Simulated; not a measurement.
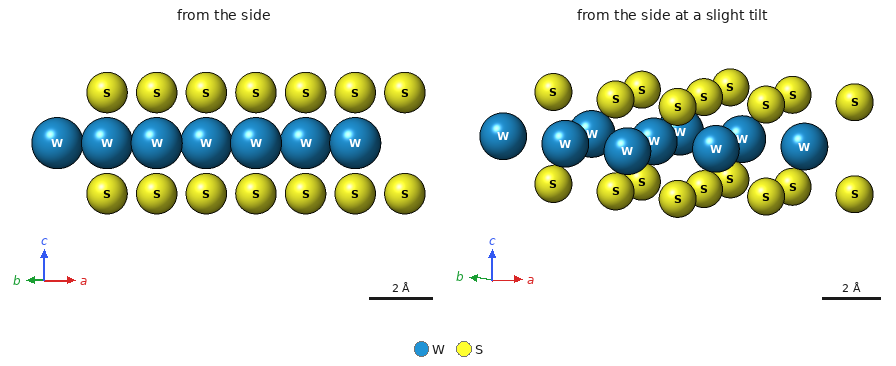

A spheres-only picture of a periodic sheet, seen from the side and from the side at a slight tilt. The surface normal points up in side views; the vacuum is left out. 3×3 cells are drawn in the plane, with atoms at the edges repeated.

The cell holds 1 W, 2 S.

**Which elements lie outermost on each side?**

The top face ends in S, the bottom face in S. The two faces are alike.

**Read the thickness off the scale bar.**

About 3.2 Å from the lowest to the highest atom.

**State the number of planes and their content from above.**

Three planes: S / W / S.

The initial geometry was a structure listed in the Materials Project. The cell was then strained or its atoms displaced on purpose. An electronic-structure calculation with the program was run on it.

At this level of theory the run's own cell isn't at rest (stretched, at -4 GPa and forces up to 1.5 eV/Å), so its distances can differ from those at equilibrium, the more so the softer the solid.

The LDA single point behind this (3 atoms in its input) needed 7.8 s of wall time on one thread of Intel Xeon at 2.7 GHz, with a peak memory of 0.4 GiB. The host was shared with other jobs. The program was a development build.
